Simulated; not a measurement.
**AsH2+ (singlet): correlated methods under varied settings at distance As1–H3 = 5.294 Å**

Aim: run AsH2+ (singlet) at one geometry under a spread of methods and options, and see what each costs and gives.

Computed with an electronic-structure code, Gaussian basis. Level: the settings change from run to run.

22 further runs of the same task are left out: 15 that didn't finish, 7 set aside as unsound or not needed. Runs told in other sessions of the task aren't counted.

## Step 1: The geometry

The geometry derives from a PBE0/def2-TZVP stationary point (not a proven minimum). One bond is set to the value named and the two fragments are kept rigid. No spin-orbit coupling is included. The filled d shell of As may be among the frozen orbitals whatever the setting's name suggests.

3 atoms, charge 1, spin multiplicity 1.

Atoms are counted from 1 here; the program's logs count them from 0.

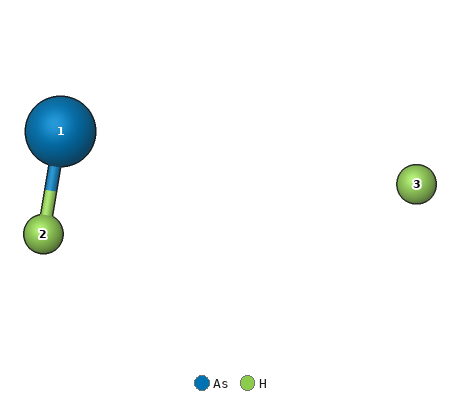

The structure; arsenic blue, hydrogen green; atoms are numbered from 1 in the order of the file.

## Step 2: CISD/cc-pVDZ

in.yaml reads:

```yaml
crystal:
  periodic: [false, false, false]
  atoms:
    - {symbol: As, position_ang: [0.000000, -0.062681, -0.035161]}
    - {symbol: H, position_ang: [0.000000, 1.010018, -1.126060]}
    - {symbol: H, position_ang: [0.000000, 3.649112, 3.739628]}
basis:
  gaussian: {orbitals: cc-pVDZ}
total_charge: 1
correlation: {active_space: {ras: {orbitals: [8, 0, 20], electrons: 16, max_holes: 2, max_particles: 2}, fixed_orbitals: true}}
```

Run with:

```
> dft run in.yaml --threads 1 --pin off --events-out ev --progress --plain --max-ram 2393MiB
```

The log of the run:

```text
Functional definition: HF
  name "HF"
  cite "Fock, Z. Phys. 61, 126 (1930) doi:10.1007/BF01340294"
  parent pbe
  exchange = exact_x
  correlation = 0
415 factors; integrals over basis functions are off by at most 1.0e-3 eV
mean field evaluation 1: about -60808.0247 eV, gradient 1.1e1 eV
mean field evaluation 2: about -60808.0261 eV, gradient 1.1e1 eV
mean field evaluation 4: about -60809.1584 eV, gradient 5.4e0 eV
mean field evaluation 8: about -60809.5091 eV, gradient 8.4e0 eV
mean field evaluation 16: about -60810.0354 eV, gradient 2.4e-6 eV
mean field evaluation 32: about -60810.0328 eV, gradient 1.4e-1 eV
mean field -60810.03536726 eV, -2234.7275812244 hartree, gradient 2.4e-6 eV, S^2 0.000000; 3 other end points of the search recorded, 0 dependent functions left out
reference -60810.03536726 eV, -2234.7275812244 hartree; 17, 17 occupied and 20, 20 virtual orbitals, 415 factors
state -60815.86148229 eV, -2234.9416870028 hartree
Total energy: -60815.86148229 eV, -2234.9416870028 hartree
```

Run time: 1.1 s. Hardware: 1 thread of Arm Neoverse V1, shared host.

From the report: 18,913 determinants.

## Step 3: CISDT/6-31G

in.yaml reads:

```yaml
crystal:
  periodic: [false, false, false]
  atoms:
    - {symbol: As, position_ang: [0.000000, -0.062681, -0.035161]}
    - {symbol: H, position_ang: [0.000000, 1.010018, -1.126060]}
    - {symbol: H, position_ang: [0.000000, 3.649112, 3.739628]}
basis:
  gaussian: {orbitals: 6-31G}
total_charge: 1
correlation: {active_space: {ras: {orbitals: [3, 0, 16], electrons: 6, max_holes: 3, max_particles: 3}, fixed_orbitals: true}}
accuracy: high
```

The command is unchanged.

The log of the run:

```text
Functional definition: HF
  name "HF"
  cite "Fock, Z. Phys. 61, 126 (1930) doi:10.1007/BF01340294"
  parent pbe
  exchange = exact_x
  correlation = 0
486 factors; integrals over basis functions are off by at most 3.9e-9 eV
mean field evaluation 1: about -60799.3690 eV, gradient 1.2e1 eV
mean field evaluation 2: about -60799.3753 eV, gradient 1.2e1 eV
mean field evaluation 4: about -60799.8322 eV, gradient 5.2e0 eV
mean field evaluation 8: about -60799.8321 eV, gradient 5.2e0 eV
mean field evaluation 16: about -60801.3026 eV, gradient 2.1e-5 eV
mean field evaluation 32: about -60801.1948 eV, gradient 1.3e0 eV
mean field -60801.30257864 eV, -2234.4066571620 hartree, gradient 1.6e-8 eV, S^2 0.000000; 3 other end points of the search recorded, 0 dependent functions left out
reference -60801.30257864 eV, -2234.4066571620 hartree; 17, 17 occupied and 16, 16 virtual orbitals, 486 factors
state -60806.51162587 eV, -2234.5980861167 hartree
Total energy: -60806.51162587 eV, -2234.5980861167 hartree
```

Wall time 0.87 s (1 thread of Arm Neoverse V1, shared host).

From the report: 21,537 determinants.

## Step 4: NEVPT2(2,8)/cc-pVDZ

in.yaml reads:

```yaml
crystal:
  periodic: [false, false, false]
  atoms:
    - {symbol: As, position_ang: [0.000000, -0.062681, -0.035161]}
    - {symbol: H, position_ang: [0.000000, 1.010018, -1.126060]}
    - {symbol: H, position_ang: [0.000000, 3.649112, 3.739628]}
basis:
  gaussian: {orbitals: cc-pVDZ}
total_charge: 1
correlation: {method: sc_nevpt2, electrons: outside_noble_gas, active_space: {window: {electrons: 2, orbitals: 8}, states: [{multiplicity: 1, weights: [0.5, 0.5, 1, 1]}, {multiplicity: 3, weights: [1]}], root: 0}}
output: {forces: true}
```

Same command.

The log of the run:

```text
Functional definition: HF
  name "HF"
  cite "Fock, Z. Phys. 61, 126 (1930) doi:10.1007/BF01340294"
  parent pbe
  exchange = exact_x
  correlation = 0
651 factors; integrals over basis functions are off by at most 1.1e-7 eV
mean field evaluation 1: about -60808.0188 eV, gradient 1.1e1 eV
mean field evaluation 2: about -60808.0254 eV, gradient 1.1e1 eV
mean field evaluation 4: about -60809.1562 eV, gradient 5.4e0 eV
mean field evaluation 8: about -60809.5054 eV, gradient 8.4e0 eV
mean field evaluation 16: about -60810.0354 eV, gradient 2.5e-6 eV
mean field evaluation 32: about -60810.0328 eV, gradient 1.4e-1 eV
mean field -60810.03537537 eV, -2234.7275815226 hartree, gradient 2.5e-6 eV, S^2 0.000000; 3 other end points of the search recorded, 0 dependent functions left out; unrestricted orbitals would lower it
reference -60810.03537537 eV, -2234.7275815226 hartree; 17, 17 occupied and 20, 20 virtual orbitals, 651 factors
state -60814.38540533 eV, -2234.8874421749 hartree
state -60814.38153535 eV, -2234.8872999558 hartree
state -60808.99212612 eV, -2234.6892428195 hartree
state -60808.97379315 eV, -2234.6885690955 hartree
state -60814.38540533 eV, -2234.8874421749 hartree; corrected -60816.22212012 eV, -2234.9549401986 hartree
state -60814.38153535 eV, -2234.8872999558 hartree; corrected -60816.22189769 eV, -2234.9549320244 hartree
state -60808.99212612 eV, -2234.6892428195 hartree; corrected -60811.12781369 eV, -2234.7677278902 hartree
state -60808.97379315 eV, -2234.6885690955 hartree; corrected -60811.11571951 eV, -2234.7672834372 hartree
state -60814.38500508 eV, -2234.8874274660 hartree
state -60814.38500508 eV, -2234.8874274660 hartree; corrected -60816.22173918 eV, -2234.9549261990 hartree
the calculation of the forces begins
Total energy: -60816.22212012 eV, -2234.9549401986 hartree
Atom 0 at     0.000000    -0.062681    -0.035161 Å, force    -0.000000     0.162084    -0.157571 eV/Å
Atom 1 at     0.000000     1.010018    -1.126060 Å, force     0.000000    -0.159999     0.158464 eV/Å
Atom 2 at     0.000000     3.649112     3.739628 Å, force     0.000000    -0.002085    -0.000893 eV/Å
Dipole moment:    -0.000000     0.015000    -0.224485 e Å
```

It took 4.3 s on 1 thread of Arm Neoverse V1, shared host.

From the report: 34 determinants; active occupations (of the averaged states) 0.94, 0.55, 0.50, 0.00, 0.00, 0.00, 0.00, 0.00.

## Step 5: HF/cc-pVDZ

in.yaml reads:

```yaml
crystal:
  periodic: [false, false, false]
  atoms:
    - {symbol: As, position_ang: [0.000000, -0.062681, -0.035161]}
    - {symbol: H, position_ang: [0.000000, 1.010018, -1.126060]}
    - {symbol: H, position_ang: [0.000000, 3.649112, 3.739628]}
basis:
  gaussian: {orbitals: cc-pVDZ, point_charges: [{charge: 1.00, position_ang: [2.684, 0.570, -0.109]}]}
total_charge: 1
magnetization: {spin_polarized: true, initial_magnetization: 0}
hamiltonian: {xc: hf}
output: {forces: true, orbitals: {seedname: orbitals}}
```

The command is unchanged.

The log of the run:

```text
Functional definition: HF
  name "HF"
  cite "Fock, Z. Phys. 61, 126 (1930) doi:10.1007/BF01340294"
  parent pbe
  exchange = exact_x
  correlation = 0
415 factors; integrals over basis functions are off by at most 7.9e-4 eV
mean field evaluation 1: about -60806.4070 eV, gradient 7.5e0 eV
mean field evaluation 2: about -60806.4087 eV, gradient 7.5e0 eV
mean field evaluation 4: about -60806.7128 eV, gradient 2.9e0 eV
mean field evaluation 8: about -60807.0836 eV, gradient 1.1e0 eV
mean field evaluation 16: about -60807.4793 eV, gradient 2.4e0 eV
mean field evaluation 32: about -60808.6845 eV, gradient 1.0e1 eV
mean field evaluation 64: about -60800.8902 eV, gradient 8.5e0 eV
mean field evaluation 96: about -60809.1257 eV, gradient 3.4e-1 eV
mean field evaluation 128: about -60806.4268 eV, gradient 9.4e0 eV
mean field evaluation 160: about -60809.6668 eV, gradient 2.6e0 eV
mean field -60809.86716171 eV, -2234.7213997846 hartree, gradient 1.7e-5 eV, S^2 1.010031; 6 other end points of the search recorded, 0 dependent functions left out
the calculation of the forces begins
reference -60809.86716171 eV, -2234.7213997846 hartree; 17, 17 occupied and 20, 20 virtual orbitals, 415 factors
Total energy: -60809.86716171 eV, -2234.7213997846 hartree
Atom 0 at     0.000000    -0.062681    -0.035161 Å, force    -0.931174    -0.083569    -0.108638 eV/Å
Atom 1 at     0.000000     1.010018    -1.126060 Å, force    -0.293546    -0.085725     0.025239 eV/Å
Atom 2 at     0.000000     3.649112     3.739628 Å, force     0.000344    -0.002475    -0.002711 eV/Å
Dipole moment:    -0.268971    -0.021443    -0.240472 e Å
```

It took 1.4 s on 1 thread of Arm Neoverse V1, shared host.

From the report: ⟨S²⟩ of the determinant 1.010 (pure singlet: 0.00). The determinant of HF (⟨S²⟩ 1.01) is far from a pure spin state, so its energy mixes those of several spin states; that is harmless only where they are near-degenerate.

## Step 6: NEVPT2(2,6)/cc-pVDZ

in.yaml reads:

```yaml
crystal:
  periodic: [false, false, false]
  atoms:
    - {symbol: As, position_ang: [0.000000, -0.062681, -0.035161]}
    - {symbol: H, position_ang: [0.000000, 1.010018, -1.126060]}
    - {symbol: H, position_ang: [0.000000, 3.649112, 3.739628]}
basis:
  gaussian: {orbitals: cc-pVDZ}
total_charge: 1
correlation: {method: sc_nevpt2, electrons: all, active_space: {window: {electrons: 2, orbitals: 6}, states: [{multiplicity: 1, weights: [1, 1, 1, 1]}], root: 2}}
```

Same command.

The log of the run:

```text
Functional definition: HF
  name "HF"
  cite "Fock, Z. Phys. 61, 126 (1930) doi:10.1007/BF01340294"
  parent pbe
  exchange = exact_x
  correlation = 0
651 factors; integrals over basis functions are off by at most 1.1e-7 eV
mean field evaluation 1: about -60808.0188 eV, gradient 1.1e1 eV
mean field evaluation 2: about -60808.0254 eV, gradient 1.1e1 eV
mean field evaluation 4: about -60809.1562 eV, gradient 5.4e0 eV
mean field evaluation 8: about -60809.5054 eV, gradient 8.4e0 eV
mean field evaluation 16: about -60810.0354 eV, gradient 2.5e-6 eV
mean field evaluation 32: about -60810.0328 eV, gradient 1.4e-1 eV
mean field -60810.03537537 eV, -2234.7275815226 hartree, gradient 2.5e-6 eV, S^2 0.000000; 3 other end points of the search recorded, 0 dependent functions left out; unrestricted orbitals would lower it
reference -60810.03537537 eV, -2234.7275815226 hartree; 17, 17 occupied and 20, 20 virtual orbitals, 651 factors
state -60814.38465508 eV, -2234.8874146039 hartree
state -60814.38295475 eV, -2234.8873521176 hartree
state -60808.95153674 eV, -2234.6877511873 hartree
state -60808.85516958 eV, -2234.6842097598 hartree
state -60814.38465508 eV, -2234.8874146039 hartree; corrected -60816.92492502 eV, -2234.9807678021 hartree
state -60814.38295475 eV, -2234.8873521176 hartree; corrected -60816.91739068 eV, -2234.9804909204 hartree
state -60808.95153674 eV, -2234.6877511873 hartree; corrected -60811.85602857 eV, -2234.7944892935 hartree
state -60808.85516958 eV, -2234.6842097598 hartree; corrected -60811.87095919 eV, -2234.7950379838 hartree
Total energy: -60811.85602857 eV, -2234.7944892935 hartree
```

It took 2 s on 1 thread of Arm Neoverse V1, shared host.

From the report: 20 determinants; active occupations (of the averaged states) 0.84, 0.66, 0.50, 0.00, 0.00, 0.00.

## Step 7: CCSD on RHF/cc-pVDZ

Edit in.yaml of step 6 so:

```diff
@@ -9,2 +9,4 @@
 total_charge: 1
-correlation: {method: sc_nevpt2, electrons: all, active_space: {window: {electrons: 2, orbitals: 6}, states: [{multiplicity: 1, weights: [1, 1, 1, 1]}], root: 2}}
+magnetization: {spin_polarized: false}
+correlation: {method: ccsd, electrons: valence, diis_vectors: 1}
+output: {forces: true}
```

The command is unchanged.

The log of the run:

```text
Functional definition: HF
  name "HF"
  cite "Fock, Z. Phys. 61, 126 (1930) doi:10.1007/BF01340294"
  parent pbe
  exchange = exact_x
  correlation = 0
415 factors; integrals over basis functions are off by at most 1.0e-3 eV
mean field evaluation 1: about -60808.0247 eV, gradient 1.1e1 eV
mean field evaluation 2: about -60808.0261 eV, gradient 1.1e1 eV
mean field evaluation 4: about -60809.1584 eV, gradient 5.4e0 eV
mean field evaluation 8: about -60809.5091 eV, gradient 8.4e0 eV
mean field evaluation 16: about -60810.0354 eV, gradient 2.4e-6 eV
mean field evaluation 32: about -60810.0354 eV, gradient 3.4e-5 eV
mean field evaluation 64: about -60809.5637 eV, gradient 5.7e0 eV
mean field evaluation 96: about -60801.2044 eV, gradient 2.8e-2 eV
mean field -60810.03536726 eV, -2234.7275812244 hartree, gradient 2.4e-6 eV, S^2 0.000000; 6 other end points of the search recorded, 0 dependent functions left out; unrestricted orbitals would lower it
mean field evaluation 128: about -60814.5442 eV, gradient 1.5e0 eV
mean field evaluation 160: about -60814.5718 eV, gradient 4.8e-3 eV
determinant -60810.03536726 eV, -2234.7275812244 hartree, with singles and doubles -60815.81082536 eV, -2234.9398253949 hartree
determinant -60808.30738201 eV, -2234.6640789377 hartree, with no singles and doubles
determinant -60808.16393217 eV, -2234.6588072532 hartree, with no singles and doubles
mean field evaluation 192: about -60807.8607 eV, gradient 1.2e1 eV
mean field evaluation 224: about -60814.5718 eV, gradient 2.0e-4 eV
mean field evaluation 256: about -60810.0354 eV, gradient 7.8e-4 eV
mean field evaluation 288: about -60814.5718 eV, gradient 4.8e-3 eV
mean field evaluation 320: about -60814.5718 eV, gradient 2.4e-4 eV
mean field evaluation 352: about -60814.5719 eV, gradient 3.6e-3 eV
mean field evaluation 384: about -60814.5720 eV, gradient 5.0e-4 eV
mean field evaluation 416: about -60810.7315 eV, gradient 4.0e0 eV
unrestricted determinant -60814.57204431 eV, -2234.8943010308 hartree, S^2 1.0101
9 core orbitals not correlated: weight in the atoms' cores, before any rotation towards them, 1.000 or more for the frozen orbitals, at most 0.000 for the correlated occupied ones
reference -60810.03536726 eV, -2234.7275812244 hartree; 8, 8 occupied and 20, 20 virtual orbitals, 415 factors
second order -5.95253315 eV of doubles, -0.00000000 eV of singles
cycle   1  -3.96925576 eV  change    -1.2e0 eV  update   1.6e-1
cycle   2  -4.65085917 eV  change   -6.8e-1 eV  update   1.4e-1
cycle   3  -5.11969154 eV  change   -4.7e-1 eV  update   1.3e-1
cycle   4  -5.48157674 eV  change   -3.6e-1 eV  update   1.2e-1
cycle   5  -5.77545542 eV  change   -2.9e-1 eV  update   1.1e-1
cycle   6  -6.01783030 eV  change   -2.4e-1 eV  update   9.3e-2
cycle   7  -6.21710670 eV  change   -2.0e-1 eV  update   7.8e-2
cycle   8  -6.37919031 eV  change   -1.6e-1 eV  update   6.4e-2
cycle   9  -6.50930022 eV  change   -1.3e-1 eV  update   5.1e-2
cycle  10  -6.99198437 eV  change   -4.8e-1 eV  update   4.1e-2
cycle  11  -6.94891550 eV  change    4.3e-2 eV  update   7.1e-3
cycle  12  -6.95362055 eV  change   -4.7e-3 eV  update   1.9e-3
cycle  13  -6.95650978 eV  change   -2.9e-3 eV  update   1.1e-3
cycle  14  -6.95712737 eV  change   -6.2e-4 eV  update   7.7e-4
cycle  15  -6.95809251 eV  change   -9.7e-4 eV  update   4.2e-4
cycle  16  -6.95763283 eV  change    4.6e-4 eV  update   1.9e-4
cycle  17  -6.95764518 eV  change   -1.2e-5 eV  update   9.9e-5
cycle  18  -6.95747032 eV  change    1.7e-4 eV  update   6.0e-5
cycle  19  -6.95750154 eV  change   -3.1e-5 eV  update   2.9e-5
cycle  20  -6.95746608 eV  change    3.5e-5 eV  update   1.7e-5
cycle  21  -6.95747359 eV  change   -7.5e-6 eV  update   1.1e-5
cycle  22  -6.95745912 eV  change    1.4e-5 eV  update   7.1e-6
cycle  23  -6.95746295 eV  change   -3.8e-6 eV  update   4.3e-6
cycle  24  -6.95745883 eV  change    4.1e-6 eV  update   2.7e-6
cycle  25  -6.95746180 eV  change   -3.0e-6 eV  update   1.6e-6
cycle  26  -6.95746131 eV  change    4.9e-7 eV  update   1.0e-6
cycle  27  -6.95746310 eV  change   -1.8e-6 eV  update   6.1e-7
cycle  28  -6.95746307 eV  change    2.5e-8 eV  update   3.4e-7
cycle  29  -6.95746368 eV  change   -6.1e-7 eV  update   2.0e-7
cycle  30  -6.95746365 eV  change    3.2e-8 eV  update   1.2e-7
cycle  31  -6.95746383 eV  change   -1.8e-7 eV  update   7.5e-8
cycle  32  -6.95746379 eV  change    4.6e-8 eV  update   4.6e-8
cycle  33  -6.95746383 eV  change   -3.9e-8 eV  update   2.7e-8
WARN: these amplitudes may be one of several solutions (largest doubles amplitude 1.08, level shift 9.81 eV)
the calculation of the forces begins
Total energy: -60816.99283109 eV, -2234.9832633041 hartree
Atom 0 at     0.000000    -0.062681    -0.035161 Å, force     0.000000    -0.046920     0.061359 eV/Å
Atom 1 at     0.000000     1.010018    -1.126060 Å, force    -0.000000     0.053723    -0.054362 eV/Å
Atom 2 at     0.000000     3.649112     3.739628 Å, force    -0.000000    -0.006803    -0.006997 eV/Å
Dipole moment:    -0.000000     0.011296    -0.204280 e Å
```

Wall time 5.5 s (1 thread of Arm Neoverse V1, shared host).

From the report: correlation -6.9575 eV; T1 0.106; largest double amplitude 1.08. The report flags that the cluster equations may have other roots.

## Step 8: CASSCF(8,5)/6-31G*

in.yaml reads:

```yaml
crystal:
  periodic: [false, false, false]
  atoms:
    - {symbol: As, position_ang: [0.000000, -0.062681, -0.035161]}
    - {symbol: H, position_ang: [0.000000, 1.010018, -1.126060]}
    - {symbol: H, position_ang: [0.000000, 3.649112, 3.739628]}
basis:
  gaussian: {orbitals: "6-31G*"}
total_charge: 1
correlation: {active_space: {window: {electrons: 8, orbitals: 5}}}
scf: {lower_state_search: off}
```

Launched as before.

The log of the run:

```text
Functional definition: HF
  name "HF"
  cite "Fock, Z. Phys. 61, 126 (1930) doi:10.1007/BF01340294"
  parent pbe
  exchange = exact_x
  correlation = 0
these checks for a lower state are left out or cut short: stability, starts, cluster_reference, orbital_swaps, neighbouring_geometries, increment
395 factors; integrals over basis functions are off by at most 5.5e-4 eV
mean field evaluation 1: about -60800.7844 eV, gradient 1.3e1 eV
mean field evaluation 2: about -60800.7844 eV, gradient 1.3e1 eV
mean field evaluation 4: about -60801.2091 eV, gradient 5.5e0 eV
mean field evaluation 8: about -60801.2078 eV, gradient 5.5e0 eV
mean field evaluation 16: about -60802.7940 eV, gradient 2.4e-6 eV
mean field -60802.79400634 eV, -2234.4614661191 hartree, gradient 2.4e-6 eV, S^2 0.000000; 0 other end points of the search recorded, 0 dependent functions left out
reference -60802.79400634 eV, -2234.4614661191 hartree; 17, 17 occupied and 22, 22 virtual orbitals, 395 factors
state -60807.23391272 eV, -2234.6246296690 hartree
Total energy: -60807.23391272 eV, -2234.6246296690 hartree
Checks for a lower state left out: stability, starts, cluster_reference, orbital_swaps, neighbouring_geometries, increment
```

Wall time 0.51 s (1 thread of Arm Neoverse V1, shared host).

From the report: 25 determinants; active occupations 2.00, 2.00, 2.00, 1.02, 0.98.

[end of part 1 of 2]
